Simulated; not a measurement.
**Single-point calculation of Eu$_{2}$CN$_{2}$Cl$_{2}$ (part 1 of 2)**

System: Eu$_{2}$CN$_{2}$Cl$_{2}$ (C2/m, 7 atoms in the cell).
Method: DFT PBE, scalar-relativistic, plane waves, PAW, spin-polarised.

The structure derives from an entry of the Crystallography Open Database. Figures and captions count atoms from 1; the log counts them from 0 in places.

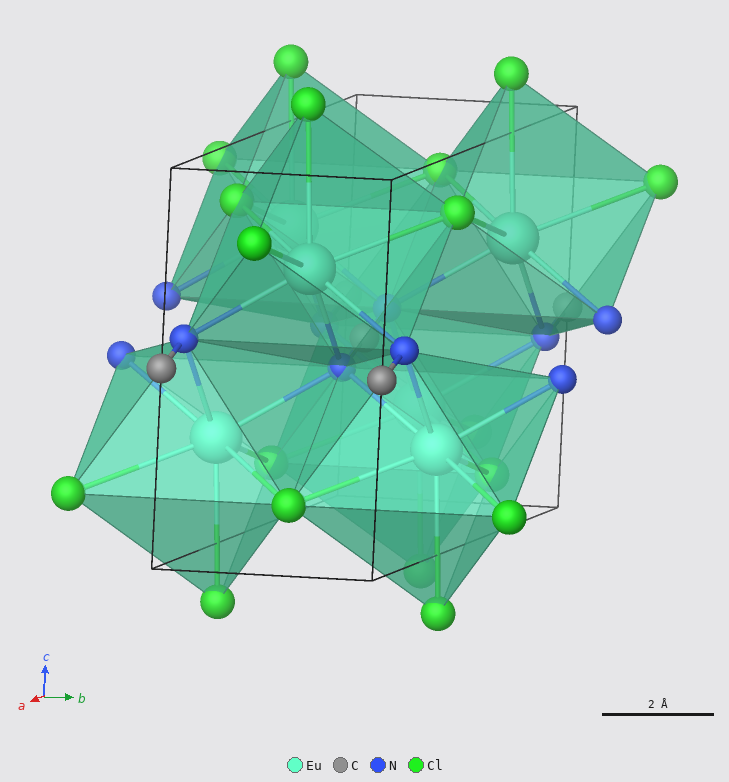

The input geometry (polyhedral view of the cell 2 times as large as that of the calculation, set on its symmetry axes, seen slightly off an axis; polyhedra are completed across the faces of the cell). An atom can appear more than once, as a periodic image.

Input:
```yaml
crystal:
  lattice:
    - [4.82597991, -2.12197634, 0.0]
    - [4.82597991, 2.12197634, 0.0]
    - [-1.0087502, 0.0, 7.17584082]
  atoms:
    - { symbol: Eu, position: [0.31846, 0.31846, 0.73039], spin: 7.0 }
    - { symbol: Eu, position: [0.68154, 0.68154, 0.26961], spin: 7.0 }
    - { symbol: C, position: [0.0, 0.0, 0.5] }
    - { symbol: "N", position: [0.1163, 0.1163, 0.4473] }
    - { symbol: "N", position: [0.8837, 0.8837, 0.5527] }
    - { symbol: Cl, position: [0.3705, 0.3705, 0.1496] }
    - { symbol: Cl, position: [0.6295, 0.6295, 0.8504] }
basis:
  ecutwfc: 420
kpoints:
  mp_grid: { grid: [6, 6, 4] }
hamiltonian:
  xc: pbe
scf:
  occupations: { method: gaussian, width: 0.1 }
  lower_state_search: "off"
output:
  forces: true
  stress: true
  eigenvalues: true
  populations: true
  hubbard: { sites: [{ species: Eu, l: f }] }
magnetization:
  spin_polarized: true
```

Command:
```bash
dft run input.yaml --threads 8 --pin off --max-ram 14336MiB --backend cpu --events-out ev --progress --plain --runs-dir out
```

What the program printed:
```
Eu: projections on atomic orbitals take those of the free atom [Kr 4d10] 4f7 5s2 5p6 5d0 6s2, of charge +0.00 (hamiltonian.pseudopotentials.projection_atoms); the dataset's partial waves leave at most 1.0e-3 of an orbital's norm unspanned inside its sphere
Engine: dft, aarch64-unknown-linux-gnu
Pseudopotentials: kind: paw
Pseudopotential: Eu, paw, valence charge 17, recommended cutoff 420 eV (normal), Eu.paw
Pseudopotential: C, paw, valence charge 4, recommended cutoff 420 eV (normal), C.paw
Pseudopotential: N, paw, valence charge 5, recommended cutoff 420 eV (normal), N.paw
Pseudopotential: Cl, paw, valence charge 7, recommended cutoff 420 eV (normal), Cl.paw
Functional definition: PBE
  parameter kappa = 0.804
  parameter beta = 0.06672455060314922
  exchange = pbe_x(kappa = kappa, mu = beta*pi^2/3)
  correlation = pbe_c(beta = beta)
Crystal: 7 atoms, lattice volume = 146.970 Å³
Basis set: ecut = 420 eV, 2863 PW (Γ), exchange–correlation on 72×72×100 points (8 copies of the dense FFT grid, shifted against one another)
Bands: 46, of which v1, the nominal top of the filled ones, is band 31 counted from 1 (30 counted from 0)
Symmetry: 4 space group operations
Space group: C2/m (ITA 12), of the structure as read, at distance tolerance 5.3e-5 Å
Magnetic group: BNS 12.58 (UNI 65), of the structure as read, at distance tolerance 5.3e-5 Å
k-points: 47 of 144
Non-local potential: Eu, projectors of the file, l = 0: 3, l = 1: 2, l = 2: 2, l = 3: 3
Non-local potential: C, projectors of the file, l = 0: 2, l = 1: 2, l = 2: 1
Non-local potential: N, projectors of the file, l = 0: 2, l = 1: 2, l = 2: 1
Non-local potential: Cl, projectors of the file, l = 0: 2, l = 1: 2, l = 2: 2
PAW form: soft (Blöchl's): semilocal exchange-correlation on the pseudo side does not see the compensation charge
PAW one-centre angular grid: Eu, 590 points (default); XC on 64 Gauss nodes
PAW one-centre angular grid: C, 110 points (default); XC on 64 Gauss nodes
PAW one-centre angular grid: N, 110 points (default); XC on 64 Gauss nodes
PAW one-centre angular grid: Cl, 110 points (default); XC on 64 Gauss nodes
Initial density: superposition of atomic densities (chi_scale 0.1, normalization cell, long waves kept (reshape's long-wave potential 0.15 eV rms))
Starting moments: Σ|m| = 14 μB on 2 of 7 sites
Initial wavefunctions: pseudopotential atomic-orbital guess
Functional: x = pbe(κ = 0.804, μ = 0.2195149727645171), c = pbe(β = 0.06672455060314922)
SCF iter   1: F=—  HF=-20721.339950 eV  |F-HF|=—  |Δ(HF+E_count)|=         —  Δρ=2.41e-1 (↑2.41e-1 ↓1.86e-1)  dr2=1.66e1  dr2_m=5.89e1  M=14.000 μB ∫|m|=14.374 μB  β_m=1.00  ethr=3.10e-3  ⟨swp⟩=6.3  Hψ=17774  notcnv=0
preconditioner: auto → Resta (q_TF=auto, 2.363 Å⁻¹)  ε∞=4.8  [insulator: Δε(μ)=1.868 eV  Ē_g=11.942 eV  σ=0.100 eV  W_gap=1.00  n_scr=30 (ndim 8)  ℏωp=23.3 eV  f_vac=0.014  D(μ)=0.00/eV (n_scr^D=0)  ε∞_Penn≈4.8]
spin=Collinear: Resta preconditioning applied to the charge; magnetization (m = ρ↑ − ρ↓) channel mixes plain (no charge-response kernel on spin).
SCF iter   2: F=—  HF=-20705.316922 eV  |F-HF|=—  |Δ(HF+E_count)|=    1.60e1  Δρ=4.43e-2 (↑4.43e-2 ↓2.82e-2)  dr2=5.37e0  dr2_m=9.79e-1  M=14.000 μB ∫|m|=14.212 μB  β_m=1.00  ethr=3.10e-3  ⟨swp⟩=3.5  Hψ=11811  notcnv=0  defer=320
SCF iter   3: F=—  HF=-20708.529844 eV  |F-HF|=—  |Δ(HF+E_count)|=    3.21e0  Δρ=1.23e-2 (↑1.23e-2 ↓1.06e-2)  dr2=7.64e-1  dr2_m=1.33e-2  M=14.000 μB ∫|m|=14.195 μB  β_m=1.00  ethr=3.10e-3  ⟨swp⟩=4.1  Hψ=11066  notcnv=0  defer=313
SCF iter   4: F=—  HF=-20714.972977 eV  |F-HF|=—  |Δ(HF+E_count)|=    6.44e0  Δρ=7.57e-3 (↑6.83e-3 ↓7.57e-3)  dr2=2.63e-1  dr2_m=9.43e-3  M=14.000 μB ∫|m|=14.192 μB  β_m=1.00  ethr=1.23e-3  ⟨swp⟩=3.2  Hψ=9825  notcnv=0  defer=312
SCF iter   5: F=—  HF=-20718.784173 eV  |F-HF|=—  |Δ(HF+E_count)|=    3.81e0  Δρ=9.19e-3 (↑9.19e-3 ↓3.29e-3)  dr2=7.56e-2  dr2_m=3.97e-2  M=14.000 μB ∫|m|=14.165 μB  β_m=0.30  ethr=4.25e-4  ⟨swp⟩=4.7  Hψ=12443  notcnv=0  defer=332
SCF iter   6: F=—  HF=-20720.019091 eV  |F-HF|=—  |Δ(HF+E_count)|=    1.23e0  Δρ=3.78e-3 (↑1.96e-3 ↓3.78e-3)  dr2=2.89e-2  dr2_m=7.62e-3  M=14.000 μB ∫|m|=14.175 μB  β_m=1.00  ethr=1.22e-4  ⟨swp⟩=3.1  Hψ=8206  notcnv=0  defer=327
SCF iter   7: F=—  HF=-20720.843147 eV  |F-HF|=—  |Δ(HF+E_count)|=   8.24e-1  Δρ=3.06e-3 (↑3.06e-3 ↓1.43e-3)  dr2=7.80e-3  dr2_m=4.95e-3  M=14.000 μB ∫|m|=14.165 μB  β_m=0.30  ethr=4.66e-5  ⟨swp⟩=3.4  Hψ=9299  notcnv=0  defer=334
SCF iter   8: F=—  HF=-20721.182065 eV  |F-HF|=—  |Δ(HF+E_count)|=   3.39e-1  Δρ=1.48e-3 (↑7.38e-4 ↓1.48e-3)  dr2=2.88e-3  dr2_m=1.13e-3  M=14.000 μB ∫|m|=14.166 μB  β_m=1.00  ethr=1.26e-5  ⟨swp⟩=2.1  Hψ=8611  notcnv=0  defer=335
SCF iter   9: F=—  HF=-20721.340660 eV  |F-HF|=—  |Δ(HF+E_count)|=   1.59e-1  Δρ=5.37e-4 (↑3.93e-4 ↓5.37e-4)  dr2=2.53e-4  dr2_m=2.28e-4  M=14.000 μB ∫|m|=14.165 μB  β_m=0.30  ethr=4.64e-6  ⟨swp⟩=2.7  Hψ=8270  notcnv=0  defer=337
SCF iter  10: F=—  HF=-20721.405071 eV  |F-HF|=—  |Δ(HF+E_count)|=   6.44e-2  Δρ=7.75e-4 (↑7.75e-4 ↓5.07e-4)  dr2=1.44e-4  dr2_m=5.41e-4  M=14.000 μB ∫|m|=14.163 μB  β_m=0.30  ethr=4.09e-7  ⟨swp⟩=2.3  Hψ=7944  notcnv=0  defer=335
SCF iter  11: F=—  HF=-20721.436895 eV  |F-HF|=—  |Δ(HF+E_count)|=   3.18e-2  Δρ=5.25e-4 (↑5.25e-4 ↓4.87e-4)  dr2=1.20e-5  dr2_m=3.43e-4  M=14.000 μB ∫|m|=14.164 μB  β_m=0.30  ethr=2.32e-7  ⟨swp⟩=2.0  Hψ=7000  notcnv=0  defer=335
Mixer restart at iter 11: flushing history
spin-set hold released at iteration 11 (settled: charge residual and site-moment steps within their bounds): the magnetisation degrees of freedom join the quasi-Newton model from the next iteration; the mixer history was flushed
SCF iter  12: F=—  HF=-20721.452868 eV  |F-HF|=—  |Δ(HF+E_count)|=   1.60e-2  Δρ=4.63e-4 (↑3.36e-4 ↓4.63e-4)  dr2=3.92e-5  dr2_m=2.10e-4  M=14.000 μB ∫|m|=14.164 μB  β_m=0.65  ethr=1.93e-8  ⟨swp⟩=3.2  Hψ=9158  notcnv=0  defer=335
SCF iter  13: F=—  HF=-20721.469561 eV  |F-HF|=—  |Δ(HF+E_count)|=   1.67e-2  Δρ=9.58e-4 (↑9.58e-4 ↓1.03e-4)  dr2=8.89e-4  dr2_m=3.74e-4  M=14.000 μB ∫|m|=14.162 μB  β_m=0.50  ethr=1.93e-8  ⟨swp⟩=3.4  Hψ=11600  notcnv=0  defer=336
SCF iter  14: F=—  HF=-20721.469229 eV  |F-HF|=—  |Δ(HF+E_count)|=   3.31e-4  Δρ=2.20e-4 (↑2.20e-4 ↓1.37e-4)  dr2=8.82e-6  dr2_m=4.27e-5  M=14.000 μB ∫|m|=14.163 μB  β_m=0.75  ethr=1.93e-8  ⟨swp⟩=3.1  Hψ=9484  notcnv=0  defer=335
SCF iter  15: F=—  HF=-20721.469301 eV  |F-HF|=—  |Δ(HF+E_count)|=   7.23e-5  Δρ=8.23e-5 (↑8.23e-5 ↓2.85e-5)  dr2=3.91e-6  dr2_m=4.03e-6  M=14.000 μB ∫|m|=14.163 μB  β_m=0.87  ethr=1.42e-8  ⟨swp⟩=2.0  Hψ=6293  notcnv=0  defer=335
iter 16 met the thresholds in force, and the SCF goes on: an eigenvalue changes by 0.12 meV, over its tolerance of 0.06 meV (output.eigenvalues, Limitations)
SCF iter  16: F=-20721.469302 eV  HF=-20721.469302 eV  |F-HF|=1.08e-7  |Δ(HF+E_count)|=   2.38e-7  Δρ=2.91e-6 (↑2.91e-6 ↓1.98e-6)  dr2=5.94e-8  dr2_m=1.93e-9  M=14.000 μB ∫|m|=14.164 μB  β_m=0.94  ethr=1.61e-10  ⟨swp⟩=15.6  Hψ=30393  notcnv=0
iter 17 met the thresholds in force, and the SCF goes on: an eigenvalue changes by 0.19 meV, over its tolerance of 0.06 meV (output.eigenvalues, Limitations)
SCF iter  17: F=-20721.469302 eV  HF=-20721.469302 eV  |F-HF|=2.59e-8  |Δ(HF+E_count)|=   9.88e-8  Δρ=1.61e-6 (↑1.58e-6 ↓1.61e-6)  dr2=2.77e-8  dr2_m=2.17e-10  M=14.000 μB ∫|m|=14.164 μB  β_m=1.00  ethr=9.58e-11  ⟨swp⟩=3.0  Hψ=14437  notcnv=0
Mixer restart at iter 17: flushing history
SCF iter  18: F=-20721.469302 eV  HF=-20721.469302 eV  |F-HF|=6.43e-8  |Δ(HF+E_count)|=   5.75e-8  Δρ=3.74e-6 (↑3.74e-6 ↓2.36e-6)  dr2=7.13e-8  dr2_m=1.93e-9  M=14.000 μB ∫|m|=14.164 μB  ethr=4.47e-11  ⟨swp⟩=3.5  Hψ=16025  notcnv=0
SCF 1 converged in 18 iterations: F = -20721.469302 eV  dr2 = 7.13e-8
  greatest PAW one-centre occupation: 1.000 electrons in one spin orbital (limit 2), on the Eu atom at site 1 (counted from 0), in its partial waves of l = 0
```

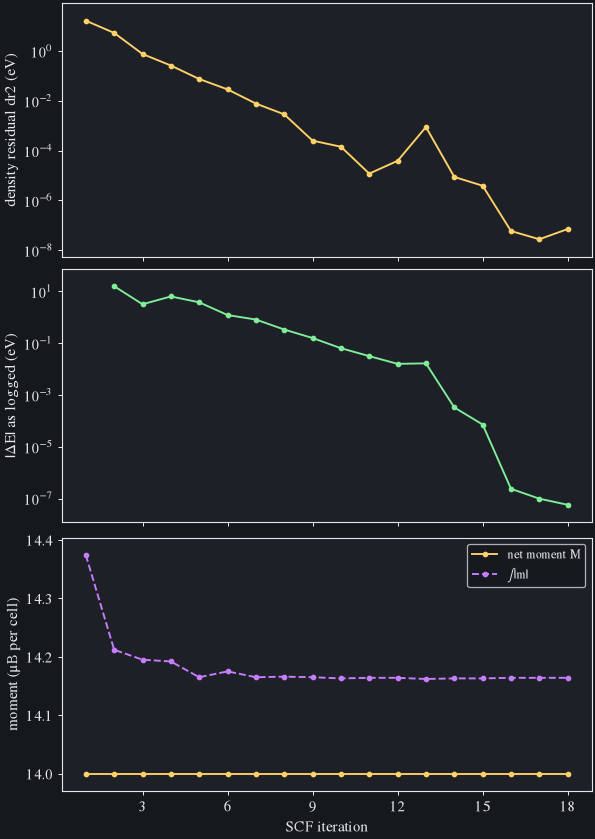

Convergence of the self-consistent field: density residual dr2, size of the energy change and magnetic moment against the SCF iteration. The residual falls unevenly and jumps up by a factor of two or more 3 times on the way down. The net moment stays at 14.0 μB per cell.

```
SCF converged after 18 iterations
an eigenvalue changed by more than its tolerance at an iteration that met the thresholds in force, so the SCF went on 2 times, its first undamped step at iteration 17: the last check found none over its tolerance
Magnetization: 14.0000 μB (38.0000 up, 24.0000 down)
Absolute magnetization: 14.1637 μB (∫|ρ↑−ρ↓|, with the PAW one-centre terms)
Spin contamination: 0.0131 ħ² per cell (⟨S²⟩ above its minimum at these occupations)
Per-site moments (μB) at R_I (Å): [(6.745611411764851, 1.0743215468527023), (6.745611411764851, 1.074321546852702), (0.006280232623437286, 0.5094405314767794), (-0.014628209806880337, 0.5094405314767798), (-0.014628209806880291, 0.5094405314767794), (-0.008101413764926256, 1.2393559796373508), (-0.008101413764927607, 1.2393559796373508)]
Free energy (F): -20721.469302 eV
Harris-Foulkes:  -20721.469302 eV  (|F-HF|=6.43e-8)
Internal energy: -20721.469302 eV  (E = F + TS)
E sigma→0 (E₀):  -20721.469302 eV
Fermi energy:    9.464823 eV
```

Cost: the PBE single point behind this (7 atoms in its input) took 17 s of wall time on 8 threads of Arm Neoverse V1, with a peak memory of 0.96 GiB. The host was shared, and the program was a development build.
